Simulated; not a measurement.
# GeClO (doublet): correlated methods under varied settings at a displaced geometry (v2)

Aim: run GeClO (doublet) at one geometry under a spread of methods and options, and see what each costs and gives.

Computed with an electronic-structure code, Gaussian basis. Level: the settings change from run to run.

19 further runs of the same task are left out: 3 for a known fault of the program, 8 that didn't finish, 8 set aside as unsound or not needed. Runs told in other sessions of the task aren't counted.

### 1 What is computed

The geometry is a PBE0/def2-TZVP stationary point (not a proven minimum) with its atoms shifted at random (size 0.100 Å). No spin-orbit coupling is included. The filled d shell of Ge may be among the frozen orbitals whatever the setting's name suggests.

3 atoms, charge 0, spin multiplicity 2.

Atoms are counted from 1 here; the program's logs count them from 0.

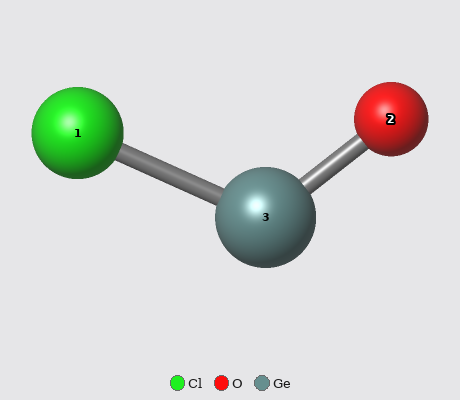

The structure; chlorine green, oxygen red, germanium teal; atoms are numbered from 1 in the order of the file.

Geometry (Å):

```
Cl    0.0729    0.2565    1.6413
O    -0.0920    0.8999   -1.5971
Ge   -0.0153   -0.3234   -0.4493
```

### 2 CASSCF(11,8)/STO-3G

in.yaml

```yaml
crystal:
  periodic: [false, false, false]
  atoms:
    - {symbol: Cl, position_ang: [0.072919, 0.256474, 1.641273]}
    - {symbol: O, position_ang: [-0.091956, 0.899923, -1.597114]}
    - {symbol: Ge, position_ang: [-0.015335, -0.323390, -0.449273]}
basis:
  gaussian: {orbitals: STO-3G}
magnetization: {spin_polarized: false, initial_magnetization: 1}
hamiltonian: {pseudopotentials: {relativity: scalar}}
correlation: {active_space: {window: {electrons: 11, orbitals: 8}}}
```

The run is started by

```bash
dft run in.yaml --threads 1 --pin off --events-out ev --progress --plain --max-ram 2393MiB
```

The program printed:

```text
Functional definition: HF
  name "HF"
  cite "Fock, Z. Phys. 61, 126 (1930) doi:10.1007/BF01340294"
  parent pbe
  exchange = exact_x
  correlation = 0
345 factors; integrals over basis functions are off by at most 2.1e-5 eV
mean field evaluation 1: about -70690.9921 eV, gradient 3.2e1 eV
mean field evaluation 2: about -70691.0269 eV, gradient 3.2e1 eV
mean field evaluation 4: about -70696.8383 eV, gradient 4.9e0 eV
mean field evaluation 8: about -70697.9999 eV, gradient 3.3e0 eV
mean field evaluation 16: about -70698.2247 eV, gradient 4.6e-5 eV
mean field evaluation 32: about -70693.7349 eV, gradient 9.6e-5 eV
mean field evaluation 64: about -70697.5612 eV, gradient 1.1e0 eV
mean field evaluation 96: about -70697.4049 eV, gradient 4.5e0 eV
mean field -70698.22473810 eV, -2598.1118381472 hartree, gradient 1.4e-6 eV, S^2 0.750000; 11 other end points of the search recorded, 0 dependent functions left out
reference -70698.22473810 eV, -2598.1118381472 hartree; 29, 28 occupied and 3, 4 virtual orbitals, 345 factors
state -70700.31091722 eV, -2598.1885038160 hartree
Total energy: -70700.31091722 eV, -2598.1885038160 hartree
Relativity: scalar
```

Wall time 9.5 s (1 thread of Arm Neoverse V1, shared host).

From the report: 1,568 determinants; active occupations 2.00, 2.00, 1.97, 1.92, 1.88, 1.06, 0.14, 0.05.

### 3 CCSD on UHF/cc-pVDZ

in.yaml

```yaml
crystal:
  periodic: [false, false, false]
  atoms:
    - {symbol: Cl, position_ang: [0.072919, 0.256474, 1.641273]}
    - {symbol: O, position_ang: [-0.091956, 0.899923, -1.597114]}
    - {symbol: Ge, position_ang: [-0.015335, -0.323390, -0.449273]}
basis:
  gaussian: {orbitals: cc-pVDZ}
magnetization: {spin_polarized: true, initial_magnetization: 1}
correlation: {method: ccsd, electrons: valence}
```

The command is unchanged.

The program printed (excerpt; [...] marks lines left out):

```text
Functional definition: HF
  name "HF"
  cite "Fock, Z. Phys. 61, 126 (1930) doi:10.1007/BF01340294"
  parent pbe
[...]
652 factors; integrals over basis functions are off by at most 6.0e-4 eV
[...]
mean field -71013.61743313 eV, -2609.7023059088 hartree, gradient 2.5e-6 eV, S^2 0.785992; 17 other end points of the search recorded, 0 dependent functions left out
determinant -71013.61743313 eV, -2609.7023059088 hartree, with singles and doubles -71024.83333008 eV, -2610.1144825194 hartree
determinant -71012.88857256 eV, -2609.6755207768 hartree, with singles and doubles -71023.54060056 eV, -2610.0669755857 hartree
determinant -71011.34091517 eV, -2609.6186454168 hartree, with singles and doubles -71021.52232712 eV, -2609.9928054049 hartree
determinant -71010.30015892 eV, -2609.5803983300 hartree, with singles and doubles -71021.14442991 eV, -2609.9789179384 hartree
determinant -71010.17439822 eV, -2609.5757767097 hartree, with singles and doubles -71020.82285652 eV, -2609.9671003342 hartree
determinant -71010.14129487 eV, -2609.5745601841 hartree, with singles and doubles -71020.73575855 eV, -2609.9638995432 hartree
15 core orbitals not correlated: weight in the atoms' cores, before any rotation towards them, 1.000 or more for the frozen orbitals, at most 0.000 for the correlated occupied ones
reference -71013.61743313 eV, -2609.7023059088 hartree; 14, 13 occupied and 30, 31 virtual orbitals, 652 factors
second order -10.11733317 eV of doubles, -0.00000000 eV of singles
cycle   1  -11.21962325 eV  change   -3.7e-3 eV  update   1.7e-2
[...]
cycle  12  -11.32205236 eV  change   -1.6e-5 eV  update   2.0e-5
WARN: the results are in doubt because among natural orbitals full CI differs from the method by -0.125 eV
Total energy: -71024.93948549 eV, -2610.1183836585 hartree
In doubt: among natural orbitals full CI differs from the method by -0.125 eV
```

It took 35 s on 1 thread of Arm Neoverse V1, shared host.

From the report: ⟨S²⟩ of the determinant 0.786 (pure doublet: 0.75); correlation -11.3221 eV; T1 0.068; largest double amplitude 0.09. Mind the lines of doubt at the end of the log.

### 4 HF (UHF)/cc-pVDZ

in.yaml: that of step 3 with these lines changed.

```diff
@@ -7,4 +7,5 @@
 basis:
-  gaussian: {orbitals: cc-pVDZ}
+  gaussian: {orbitals: cc-pVDZ, point_charges: [{charge: 0.50, position_ang: [3.838, 0.599, 0.872]}]}
 magnetization: {spin_polarized: true, initial_magnetization: 1}
-correlation: {method: ccsd, electrons: valence}
+hamiltonian: {xc: hf, pseudopotentials: {relativity: scalar}}
+output: {orbitals: {seedname: orbitals}}
```

Same command.

The program printed (excerpt; [...] marks lines left out):

```text
Functional definition: HF
  name "HF"
  cite "Fock, Z. Phys. 61, 126 (1930) doi:10.1007/BF01340294"
  parent pbe
[...]
651 factors; integrals over basis functions are off by at most 6.1e-4 eV
[...]
mean field -71514.49205954 eV, -2628.1091089242 hartree, gradient 9.2e-6 eV, S^2 0.787210; 4 other end points of the search recorded, 0 dependent functions left out
reference -71514.49205954 eV, -2628.1091089242 hartree; 29, 28 occupied and 30, 31 virtual orbitals, 651 factors
Total energy: -71514.49205954 eV, -2628.1091089242 hartree
Relativity: scalar
```

It took 6.5 s on 1 thread of Arm Neoverse V1, shared host.

From the report: ⟨S²⟩ of the determinant 0.787 (pure doublet: 0.75).

### 5 NEVPT2(9,7)/cc-pVDZ

in.yaml

```yaml
crystal:
  periodic: [false, false, false]
  atoms:
    - {symbol: Cl, position_ang: [0.072919, 0.256474, 1.641273]}
    - {symbol: O, position_ang: [-0.091956, 0.899923, -1.597114]}
    - {symbol: Ge, position_ang: [-0.015335, -0.323390, -0.449273]}
basis:
  gaussian: {orbitals: cc-pVDZ}
magnetization: {spin_polarized: false, initial_magnetization: 1}
correlation: {method: sc_nevpt2, electrons: outside_noble_gas, active_space: {window: {electrons: 9, orbitals: 7}}}
accuracy: high
output: {forces: true}
```

The command is unchanged.

The program printed (excerpt; [...] marks lines left out):

```text
Functional definition: HF
  name "HF"
  cite "Fock, Z. Phys. 61, 126 (1930) doi:10.1007/BF01340294"
  parent pbe
[...]
1197 factors; integrals over basis functions are off by at most 4.4e-9 eV
[...]
mean field -71013.44177098 eV, -2609.6958504437 hartree, gradient 3.7e-8 eV, S^2 0.750000; 14 other end points of the search recorded, 0 dependent functions left out
reference -71013.44177098 eV, -2609.6958504437 hartree; 29, 28 occupied and 30, 31 virtual orbitals, 1197 factors
state -71015.35741351 eV, -2609.7662490084 hartree
state -71015.35741351 eV, -2609.7662490084 hartree; corrected -71023.39081377 eV, -2610.0614710228 hartree
[...]
Total energy: -71023.39081377 eV, -2610.0614710228 hartree
Atom 0 at     0.072919     0.256474     1.641273 Å, force     0.009161    -0.228012     0.105644 eV/Å
Atom 1 at    -0.091956     0.899923    -1.597114 Å, force     0.008146    -0.462008    -0.006225 eV/Å
Atom 2 at    -0.015335    -0.323390    -0.449273 Å, force    -0.017306     0.690020    -0.099419 eV/Å
Dipole moment:     0.016126    -0.561746     0.124015 e Å
```

Wall time 39 s (1 thread of Arm Neoverse V1, shared host).

From the report: 365 determinants; active occupations 2.00, 1.97, 1.96, 1.94, 1.03, 0.06, 0.04.

### 6 NEVPT2(15,8)/cc-pVDZ

in.yaml: that of step 5 with these lines changed.

```diff
@@ -9,4 +9,3 @@
 magnetization: {spin_polarized: false, initial_magnetization: 1}
-correlation: {method: sc_nevpt2, electrons: outside_noble_gas, active_space: {window: {electrons: 9, orbitals: 7}}}
-accuracy: high
-output: {forces: true}
+correlation: {method: sc_nevpt2, electrons: outside_noble_gas, active_space: {window: {electrons: 15, orbitals: 8}}}
+scf: {lower_state_search: off}
```

Launched as before.

The program printed (excerpt; [...] marks lines left out):

```text
Functional definition: HF
  name "HF"
  cite "Fock, Z. Phys. 61, 126 (1930) doi:10.1007/BF01340294"
  parent pbe
[...]
652 factors; integrals over basis functions are off by at most 6.0e-4 eV
[...]
mean field -71013.44138268 eV, -2609.6958361740 hartree, gradient 1.6e-6 eV, S^2 0.750000; 0 other end points of the search recorded, 0 dependent functions left out
reference -71013.44138268 eV, -2609.6958361740 hartree; 29, 28 occupied and 30, 31 virtual orbitals, 652 factors
state -71013.44138268 eV, -2609.6958361740 hartree
state -71013.44138268 eV, -2609.6958361740 hartree; corrected -71021.96845233 eV, -2610.0092002039 hartree
WARN: 7 active orbitals are nearly empty or full. The corrections depend on them more than the energy does, and are more stable in an active space without them
Total energy: -71021.96845233 eV, -2610.0092002039 hartree
Checks for a lower state left out: stability, starts, cluster_reference, orbital_swaps, neighbouring_geometries, increment
```

Run time: 2.4 s. Hardware: 1 thread of Arm Neoverse V1, shared host.

From the report: 6 determinants; active occupations 2.00, 2.00, 2.00, 2.00, 2.00, 2.00, 2.00, 1.00. The report marks this result as in doubt.

### 7 CCSD on UHF/6-31G

in.yaml

```yaml
crystal:
  periodic: [false, false, false]
  atoms:
    - {symbol: Cl, position_ang: [0.072919, 0.256474, 1.641273]}
    - {symbol: O, position_ang: [-0.091956, 0.899923, -1.597114]}
    - {symbol: Ge, position_ang: [-0.015335, -0.323390, -0.449273]}
basis:
  gaussian: {orbitals: 6-31G}
magnetization: {spin_polarized: true, initial_magnetization: 1}
correlation: {method: ccsd, electrons: outside_noble_gas, diis_vectors: 12}
```

The command is unchanged.

The program printed (excerpt; [...] marks lines left out):

```text
Functional definition: HF
  name "HF"
  cite "Fock, Z. Phys. 61, 126 (1930) doi:10.1007/BF01340294"
  parent pbe
[...]
469 factors; integrals over basis functions are off by at most 5.1e-4 eV
[...]
mean field -71003.28395413 eV, -2609.3225575599 hartree, gradient 2.7e-6 eV, S^2 0.784524; 18 other end points of the search recorded, 0 dependent functions left out
determinant -71003.28395413 eV, -2609.3225575599 hartree, with singles and doubles -71009.14551072 eV, -2609.5379657913 hartree
determinant -71002.58710722 eV, -2609.2969489083 hartree, with singles and doubles -71007.76431855 eV, -2609.4872079152 hartree
determinant -71002.48647125 eV, -2609.2932506046 hartree, with singles and doubles -71009.09007150 eV, -2609.5359284376 hartree
determinant -71002.47006468 eV, -2609.2926476743 hartree, with singles and doubles -71009.14906481 eV, -2609.5380964017 hartree
[...]
determinant -71003.28395413 eV, -2609.3225575599 hartree, with singles and doubles -71009.25144391 eV, -2609.5418587644 hartree
determinant -71002.48647125 eV, -2609.2932506046 hartree, with singles and doubles -71009.19373941 eV, -2609.5397381631 hartree
determinant -71002.47006468 eV, -2609.2926476743 hartree, with singles and doubles -71009.19141115 eV, -2609.5396526013 hartree
20 core orbitals not correlated: weight in the atoms' cores, before any rotation towards them, 0.969 or more for the frozen orbitals, at most 0.030 for the correlated occupied ones
reference -71003.28395413 eV, -2609.3225575599 hartree; 9, 8 occupied and 22, 23 virtual orbitals, 469 factors
second order -4.97361354 eV of doubles, -0.00000000 eV of singles
cycle   1  -5.96748816 eV  change    1.6e-6 eV  update   3.2e-6
WARN: the results are in doubt because among natural orbitals full CI differs from the method by -0.150 eV
Total energy: -71009.25144229 eV, -2609.5418587049 hartree
In doubt: among natural orbitals full CI differs from the method by -0.150 eV
```

Run time: 17 s. Hardware: 1 thread of Arm Neoverse V1, shared host.

From the report: ⟨S²⟩ of the determinant 0.785 (pure doublet: 0.75); correlation -5.9675 eV; T1 0.098; largest double amplitude 0.11. Mind the lines of doubt at the end of the log.

### 8 CCSD on ROHF/STO-3G

in.yaml

```yaml
crystal:
  periodic: [false, false, false]
  atoms:
    - {symbol: Cl, position_ang: [0.072919, 0.256474, 1.641273]}
    - {symbol: O, position_ang: [-0.091956, 0.899923, -1.597114]}
    - {symbol: Ge, position_ang: [-0.015335, -0.323390, -0.449273]}
basis:
  gaussian: {orbitals: STO-3G}
magnetization: {spin_polarized: false, initial_magnetization: 1}
correlation: {method: ccsd, electrons: valence}
accuracy: high
scf: {omitted_lower_state_checks: [cluster_reference]}
```

Same command.

The program printed (excerpt; [...] marks lines left out):

```text
Functional definition: HF
  name "HF"
  cite "Fock, Z. Phys. 61, 126 (1930) doi:10.1007/BF01340294"
  parent pbe
[...]
496 factors; integrals over basis functions are off by at most 1.5e-8 eV
[...]
mean field -70210.42341990 eV, -2580.1854703470 hartree, gradient 2.4e-8 eV, S^2 0.750000; 11 other end points of the search recorded, 0 dependent functions left out
15 core orbitals not correlated: weight in the atoms' cores, before any rotation towards them, 1.000 or more for the frozen orbitals, at most 0.000 for the correlated occupied ones
reference -70210.42341990 eV, -2580.1854703470 hartree; 14, 13 occupied and 3, 4 virtual orbitals, 496 factors
second order -1.63520404 eV of doubles, -0.02574645 eV of singles
cycle   1  -1.82305180 eV  change   -1.6e-1 eV  update   1.1e-1
[...]
cycle  36  -2.63062382 eV  change   7.2e-10 eV  update   2.2e-9
WARN: the results are in doubt because among natural orbitals full CI differs from the method by -0.240 eV
Total energy: -70213.05404372 eV, -2580.2821439893 hartree
In doubt: among natural orbitals full CI differs from the method by -0.240 eV
Checks for a lower state left out: cluster_reference
```

Run time: 2 s. Hardware: 1 thread of Arm Neoverse V1, shared host.

From the report: correlation -2.6306 eV; T1 0.072; largest double amplitude 0.15. The program marks this result as in doubt; its last lines say why.

### 9 BCCD(T) on UHF/cc-pVDZ

in.yaml

```yaml
crystal:
  periodic: [false, false, false]
  atoms:
    - {symbol: Cl, position_ang: [0.072919, 0.256474, 1.641273]}
    - {symbol: O, position_ang: [-0.091956, 0.899923, -1.597114]}
    - {symbol: Ge, position_ang: [-0.015335, -0.323390, -0.449273]}
basis:
  gaussian: {orbitals: cc-pVDZ}
magnetization: {spin_polarized: true, initial_magnetization: 1}
correlation: {method: bccd_t, electrons: outside_noble_gas}
```

Same command.

The program printed (excerpt; [...] marks lines left out):

```text
Functional definition: HF
  name "HF"
  cite "Fock, Z. Phys. 61, 126 (1930) doi:10.1007/BF01340294"
  parent pbe
[...]
652 factors; integrals over basis functions are off by at most 6.0e-4 eV
[...]
mean field -71013.61743313 eV, -2609.7023059088 hartree, gradient 2.5e-6 eV, S^2 0.785992; 17 other end points of the search recorded, 0 dependent functions left out
determinant -71013.61743313 eV, -2609.7023059088 hartree, with singles and doubles -71024.37832373 eV, -2610.0977613443 hartree
determinant -71012.88857256 eV, -2609.6755207768 hartree, with singles and doubles -71023.08939261 eV, -2610.0503939995 hartree
determinant -71011.34091517 eV, -2609.6186454168 hartree, with singles and doubles -71021.06681208 eV, -2609.9760655360 hartree
determinant -71010.30015892 eV, -2609.5803983300 hartree, with singles and doubles -71020.68627913 eV, -2609.9620812078 hartree
determinant -71010.17439822 eV, -2609.5757767097 hartree, with singles and doubles -71020.36878996 eV, -2609.9504136960 hartree
determinant -71010.14129487 eV, -2609.5745601841 hartree, with singles and doubles -71020.28005480 eV, -2609.9471527390 hartree
20 core orbitals not correlated: weight in the atoms' cores, before any rotation towards them, 0.981 or more for the frozen orbitals, at most 0.019 for the correlated occupied ones
reference -71013.61743313 eV, -2609.7023059088 hartree; 9, 8 occupied and 30, 31 virtual orbitals, 652 factors
second order -9.65604880 eV of doubles, -0.00000000 eV of singles
cycle   1  -10.69152384 eV  change    6.9e-2 eV  update   6.9e-2
[...]
cycle  16  -10.77196182 eV  change   -2.0e-5 eV  update   2.0e-5
perturbative correction -0.50690130 eV, -0.0186282794 hartree
Total energy: -71024.89629626 eV, -2610.1167964836 hartree
```

Run time: 32 s. Hardware: 1 thread of Arm Neoverse V1, shared host.

From the report: ⟨S²⟩ of the determinant 0.786 (pure doublet: 0.75); correlation -11.2789 eV; largest double amplitude 0.06.

### 10 CASSCF(3,7)/6-31G

in.yaml

```yaml
crystal:
  periodic: [false, false, false]
  atoms:
    - {symbol: Cl, position_ang: [0.072919, 0.256474, 1.641273]}
    - {symbol: O, position_ang: [-0.091956, 0.899923, -1.597114]}
    - {symbol: Ge, position_ang: [-0.015335, -0.323390, -0.449273]}
basis:
  gaussian: {orbitals: 6-31G, fitting: {mean_field: def2-universal-jkfit}}
magnetization: {spin_polarized: false, initial_magnetization: 1}
correlation: {active_space: {window: {electrons: 3, orbitals: 7}, states: [{multiplicity: 2, weights: [1, 0.5]}], root: 1}}
scf: {lower_state_search: light}
output: {forces: true}
```

Same command.

The program printed (excerpt; [...] marks lines left out):

```text
Functional definition: HF
  name "HF"
  cite "Fock, Z. Phys. 61, 126 (1930) doi:10.1007/BF01340294"
  parent pbe
[...]
471 factors; integrals over basis functions are off by at most 2.8e-3 eV
[...]
mean field -71003.17058059 eV, -2609.3183911592 hartree, gradient 2.9e-6 eV, S^2 0.750000; 14 other end points of the search recorded, 0 dependent functions left out
reference -71003.17058059 eV, -2609.3183911592 hartree; 29, 28 occupied and 22, 23 virtual orbitals, 471 factors
state -71003.91688028 eV, -2609.3458171667 hartree
state -71003.18048326 eV, -2609.3187550755 hartree
[...]
Total energy: -71003.18048326 eV, -2609.3187550755 hartree
Atom 0 at     0.072919     0.256474     1.641273 Å, force     0.064587     1.398927     1.906451 eV/Å
Atom 1 at    -0.091956     0.899923    -1.597114 Å, force    -0.285175     5.675561    -3.838431 eV/Å
Atom 2 at    -0.015335    -0.323390    -0.449273 Å, force     0.220588    -7.074489     1.931980 eV/Å
Dipole moment:    -0.013070    -0.232258    -0.366156 e Å
```

It took 17 s on 1 thread of Arm Neoverse V1, shared host.

From the report: 147 determinants; active occupations (of the averaged states) 1.65, 1.32, 0.02, 0.01, 0.00, 0.00, 0.00.

### 11 The runs in one table

 † marks a result that the program doubts.

```csv
level,correlated,functions,energy (eV),time
"CASSCF(11,8)/STO-3G (relativity set)",,32,-70700.3109,9.5 s
CCSD on UHF/cc-pVDZ †,valence,59,-71024.9395,35 s
"HF (UHF)/cc-pVDZ (beside a point charge, relativity set)",,59,-71514.4921,6.5 s
"NEVPT2(9,7)/cc-pVDZ",outside noble gas,59,-71023.3908,39 s
"NEVPT2(15,8)/cc-pVDZ †",outside noble gas,59,-71021.9685,2.4 s
CCSD on UHF/6-31G †,outside noble gas,51,-71009.2514,17 s
CCSD on ROHF/STO-3G †,valence,32,-70213.0540,2 s
BCCD(T) on UHF/cc-pVDZ,outside noble gas,59,-71024.8963,32 s
"CASSCF(3,7)/6-31G (excited root 1 of an average)",,51,-71003.1805,17 s
```

### 12 What came out

| quantity | value |
| --- | --- |
| runs | 9 |
| quickest | CCSD on ROHF/STO-3G †, 2 s |
| slowest | NEVPT2(9,7)/cc-pVDZ, 39 s |

**Reading.** Total energies in different bases, with other cores or another treatment of relativity can't be set against each other. «valence» and «outside noble gas» are the program's key words; the logs give how many orbitals each freezes, and for Ga to Kr the 3d shell needn't follow the word's plain sense. NEVPT2(9,7)/cc-pVDZ took 19 times as long as CCSD on ROHF/STO-3G †; the jobs differ in more than the method.
